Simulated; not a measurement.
# Single-point calculation of Cr$_{3}$GaN (charge −0.2)

System: Cr$_{3}$GaN (Pm-3m, 5 atoms in the cell, total charge −0.2).
Method: DFT PBEsol, scalar-relativistic, plane waves, PAW, no spin polarisation.

The structure derives from a Materials Project entry. Figures and captions count atoms from 1; the log counts them from 0 in places.

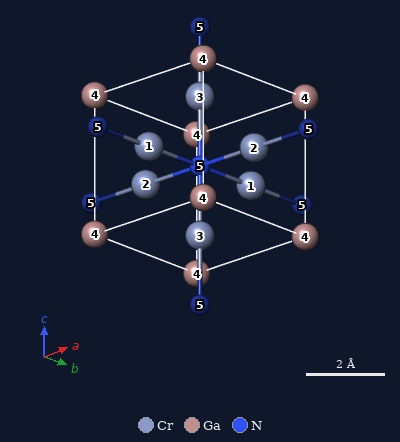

The structure as given in the input (ball-and-stick view of the cell of the calculation, seen at an oblique angle; neighbours outside the cell are drawn fainter; atoms are numbered from 1 in the order of the input).

### Input
```yaml
crystal:
  lattice:
    - [3.829202, 0.0, 0.0]
    - [0.0, 3.829202, 0.0]
    - [0.0, 0.0, 3.829202]
  atoms:
    - { symbol: Cr, position: [0.5, 0.0, 0.5] }
    - { symbol: Cr, position: [0.0, 0.5, 0.5] }
    - { symbol: Cr, position: [0.5, 0.5, 0.0] }
    - { symbol: Ga, position: [0.0, 0.0, 0.0] }
    - { symbol: "N", position: [0.5, 0.5, 0.5] }
total_charge: -0.2
basis:
  ecutwfc: 420
  fft_grid_basis: typed
kpoints:
  mp_grid: { grid: [8, 8, 8] }
hamiltonian:
  xc: pbesol
  pseudopotentials: { kind: paw }
scf:
  occupations: { method: gaussian, width: 0.05 }
output:
  forces: true
  stress: true
  eigenvalues: true
  bader: true
  write_density: true
  volumetric_format: npy
```

Run on 2 threads of Arm Neoverse N1, 98 GiB of memory available, shared host.

Command:
```bash
dft run input.yaml --threads 2 --pin off --max-ram 4096MiB --backend cpu --events-out ev --progress --plain --runs-dir out
```

### Output
```
Engine: dft, aarch64-unknown-linux-gnu
Pseudopotentials: kind: paw
Pseudopotential: Cr, paw, valence charge 14, recommended cutoff 420 eV (normal), Cr.paw
Pseudopotential: Ga, paw, valence charge 13, recommended cutoff 420 eV (normal), Ga.paw
Pseudopotential: N, paw, valence charge 5, recommended cutoff 420 eV (normal), N.paw
Functional definition: PBEsol
  exchange = pbesol_x
  correlation = pbesol_c
Crystal: 5 atoms, lattice volume = 56.147 Å³
Basis set: ecut = 420 eV, 1045 PW (Γ), exchange–correlation on 54×54×54 points (8 copies of the dense FFT grid, shifted against one another)
Bands: 37, of which v1, the nominal top of the filled ones, is band 30 counted from 1 (29 counted from 0)
Symmetry: 48 space group operations
Space group: Pm-3m (ITA 221), of the structure as read, at distance tolerance 3.8e-5 Å
k-points: 35 of 512
Non-local potential: Cr, projectors of the file, l = 0: 3, l = 1: 2, l = 2: 3, l = 3: 1
Non-local potential: Ga, projectors of the file, l = 0: 2, l = 1: 2, l = 2: 3, l = 3: 1
Non-local potential: N, projectors of the file, l = 0: 2, l = 1: 2, l = 2: 1
PAW form: soft (Blöchl's): semilocal exchange-correlation on the pseudo side does not see the compensation charge
PAW frozen core: Cr, regenerated for the run's functional, and the local potential with it (the file was generated under x = pbe(κ = 0.804, μ = 0.2195149727645171), c = pbe(β = 0.06672455060314922))
PAW frozen core: Ga, regenerated for the run's functional, and the local potential with it (the file was generated under x = pbe(κ = 0.804, μ = 0.2195149727645171), c = pbe(β = 0.06672455060314922))
PAW frozen core: N, regenerated for the run's functional, and the local potential with it (the file was generated under x = pbe(κ = 0.804, μ = 0.2195149727645171), c = pbe(β = 0.06672455060314922))
PAW one-centre angular grid: Cr, 590 points (default); XC on 64 Gauss nodes
PAW one-centre angular grid: Ga, 590 points (default); XC on 64 Gauss nodes
PAW one-centre angular grid: N, 110 points (default); XC on 64 Gauss nodes
Initial density: superposition of atomic densities (neutral atoms scaled as one to the charged cell's electrons: chi_scale 0, normalization atom), corrected by the library's trained network
Initial wavefunctions: pseudopotential atomic-orbital guess
Functional: x = pbesol(κ = 0.804, μ = 0.12345679012345678), c = pbesol(β = 0.046)
SCF iter   1: F=—  HF=-14167.686157 eV  |F-HF|=—  |Δ(HF+E_count)|=         —  Δρ=2.93e-2  dr2=3.11e-1  ethr=1.77e-3  ⟨swp⟩=5.4  Hψ=4150  notcnv=0
preconditioner: auto → Kerker (q_TF=auto, 2.760 Å⁻¹)  [metal: Δε(μ)=0.006 eV  Ē_g=8.602 eV  σ=0.050 eV  W_gap=0.06  n_scr=18 (ndim 8)  ℏωp=29.8 eV  f_vac=0.000  D(μ)=7.27/eV (n_scr^D=92)]
SCF iter   2: F=—  HF=-14167.598501 eV  |F-HF|=—  |Δ(HF+E_count)|=   8.77e-2  Δρ=6.65e-3  dr2=1.47e-2  ethr=5.16e-4  ⟨swp⟩=3.0  Hψ=2699  notcnv=0  defer=57
SCF iter   3: F=—  HF=-14167.592734 eV  |F-HF|=—  |Δ(HF+E_count)|=   5.77e-3  Δρ=2.56e-3  dr2=2.70e-3  ethr=2.45e-5  ⟨swp⟩=2.0  Hψ=1930  notcnv=0  defer=57
SCF iter   4: F=—  HF=-14167.592524 eV  |F-HF|=—  |Δ(HF+E_count)|=   2.11e-4  Δρ=7.67e-4  dr2=2.91e-4  ethr=4.49e-6  ⟨swp⟩=2.0  Hψ=2476  notcnv=0  defer=57
SCF iter   5: F=—  HF=-14167.592536 eV  |F-HF|=—  |Δ(HF+E_count)|=   1.24e-5  Δρ=4.45e-4  dr2=1.98e-4  ethr=4.84e-7  ⟨swp⟩=2.5  Hψ=1960  notcnv=0  defer=57
SCF iter   6: F=—  HF=-14167.592490 eV  |F-HF|=—  |Δ(HF+E_count)|=   4.64e-5  Δρ=1.64e-4  dr2=1.03e-5  ethr=3.28e-7  ⟨swp⟩=2.0  Hψ=1826  notcnv=0  defer=57
SCF iter   7: F=—  HF=-14167.592622 eV  |F-HF|=—  |Δ(HF+E_count)|=   1.33e-4  Δρ=5.70e-5  dr2=2.06e-6  ethr=1.70e-8  ⟨swp⟩=2.0  Hψ=1830  notcnv=0  defer=57
SCF iter   8: F=-14167.592622 eV  HF=-14167.592622 eV  |F-HF|=2.12e-8  |Δ(HF+E_count)|=   5.65e-7  Δρ=1.02e-5  dr2=4.20e-8  ethr=1.66e-10  ⟨swp⟩=7.1  Hψ=5633  notcnv=0
SCF 1 converged in 8 iterations: F = -14167.592622 eV  dr2 = 4.20e-8
  greatest PAW one-centre occupation: 1.000 electrons in one spin orbital (limit 2), on the Cr atom at site 2 (counted from 0), in its partial waves of l = 0
```

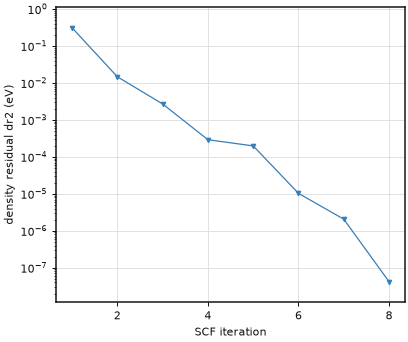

Convergence of the self-consistent field: density residual dr2 against the SCF iteration. The residual falls at every step.

```
SCF converged after 8 iterations
Free energy (F): -14167.592622 eV
Harris-Foulkes:  -14167.592622 eV  (|F-HF|=2.12e-8)
Internal energy: -14167.583276 eV  (E = F + TS)
E sigma→0 (E₀):  -14167.587949 eV
Entropy (-TS):   -0.009346 eV (-1.869 meV/atom)
Fermi energy:    16.786407 eV
--- Per-component energies (eV) ---
  E_band       = -455.922146
  E_kinetic    = 1286.130899
  E_local      = -5602.774380  (includes V_loc(G=0)·N_el)
  E_nonlocal   = 714.999120
  E_hartree    = 2484.009435
  E_xc         = -548.067109
  E_vxc        = -672.484957  (∫ρ·V_xc dr)
  E_paw        = -5575.564285  (= ΣΔE_a)
  E_vpaw       = -1149.815346  (= ΣTr[D̂ρ^β])
  E_aug_tail   = 0.001231  (compensation charges beyond the density's cutoff)
  E_ewald      = -6927.689262
  E_core_change = 1.371075  (= ΣΔE_core)
  E_smearing   = -0.009346  (= −TS)
  E_closure    = -0.000000  (closes the sum)
  E_deformation_potential = -4.975793  (in the stress; not in F)
  Σ components = -14167.592622   (vs F -14167.592622, Δ=0.00e0)
--- Forces (eV/Å), atoms counted from 1 ---
  atom   1  Cr     0.00000000    -0.00000000     0.00000000
  atom   2  Cr     0.00000000    -0.00000000     0.00000000
  atom   3  Cr     0.00000000    -0.00000000    -0.00000000
  atom   4  Ga     0.00000000    -0.00000000    -0.00000000
  atom   5  N      0.00000000    -0.00000000     0.00000000
  max |Σ_I F_I| component: 1.92e-28 eV/Å
--- Stress (GPa, compression-positive) ---
      -12.814935      -0.000000      -0.000000
        0.000000     -12.814935       0.000000
        0.000000       0.000000     -12.814935
  P = ⅓ Tr σ = -12.8149 GPa (-128.149 kbar)
--- Band table (eV; the first three rows and the last of 35) ---
  k-point 0: bands = ["-54.7433", "-54.6422", "-54.6422", "-26.4413", "-26.4413", "-26.4413", "-26.1079", "-26.1079", "-26.1079", "-26.0402", "-26.0402", "-26.0402", "-0.7036", "2.0758", "2.0758", "2.0966", "2.0966", "2.0966", "7.6310", "12.0192", "12.0192", "12.0192", "13.9262", "13.9262", "13.9262", "14.1181", "14.1181", "16.8916", "16.8916", "16.8916", "17.2834", "17.2834", "18.4532", "18.6251", "18.6251", "18.6251", "18.6705"]
  k-point 1: bands = ["-54.7399", "-54.6456", "-54.6422", "-26.4341", "-26.4341", "-26.4299", "-26.1104", "-26.1104", "-26.1087", "-26.0551", "-26.0450", "-26.0450", "-0.6124", "2.0782", "2.0835", "2.0973", "2.0979", "2.0979", "7.7397", "11.5806", "11.9045", "11.9045", "13.9670", "13.9920", "13.9960", "13.9960", "14.2485", "16.7529", "16.7529", "16.8274", "16.9280", "17.2851", "18.3449", "18.4863", "18.4863", "18.6252", "18.8493"]
  k-point 2: bands = ["-54.7304", "-54.6550", "-54.6421", "-26.4154", "-26.4154", "-26.3978", "-26.1188", "-26.1188", "-26.1108", "-26.0956", "-26.0556", "-26.0556", "-0.3790", "2.0838", "2.0990", "2.1011", "2.1011", "2.1018", "7.9951", "10.7912", "11.6737", "11.6737", "13.3765", "14.0732", "14.0784", "14.0784", "14.6102", "16.3944", "16.6565", "16.6565", "16.6651", "17.2814", "18.0403", "18.3313", "18.3313", "18.6259", "19.3752"]
  k-point 34: bands = ["-54.6753", "-54.6753", "-54.6753", "-26.7244", "-26.2959", "-26.2959", "-26.2959", "-26.1198", "-26.1198", "-25.9903", "-25.9903", "-25.9903", "1.4437", "2.0704", "2.0704", "2.0704", "2.1522", "2.1522", "8.7193", "8.7193", "8.7193", "9.8425", "14.4820", "14.4820", "14.4820", "15.5899", "15.5899", "15.5899", "15.8247", "15.8247", "15.8247", "17.3381", "17.3381", "18.3970", "18.3970", "18.3970", "19.4225"]
--- Bader charges: 5 sites ---
  site symbol  charge [e]  shift [e]
     0     Cr      0.6069     0.0024
     1     Cr      0.6069     0.0024
     2     Cr      0.6069     0.0024
     3     Ga     -0.3770     0.0031
     4      N     -1.6438     0.0042
  estimated error of the sums over rays = 5.3e-4 e
```

### Summary

```json
{"quantity": "outcome", "value": "converged"}
{"quantity": "space group (tolerance 0.01 Å)", "value": "Pm-3m (221)"}
{"quantity": "electrons treated", "value": "60.200"}
{"quantity": "free energy", "value": "−14167.5926 eV"}
{"quantity": "Fermi energy", "value": "16.786 eV"}
{"quantity": "gap on the k-point mesh", "value": "none (metallic)"}
{"quantity": "pressure", "value": "−12.81 GPa"}
{"quantity": "largest force (length of the vector)", "value": "under 0.001 eV/Å"}
{"quantity": "wall time", "value": "44 s (CPU time 87 s)"}
{"quantity": "peak memory", "value": "0.38 GiB"}
```

### Remarks

The run has no spin polarisation, so a magnetic state may lie lower.
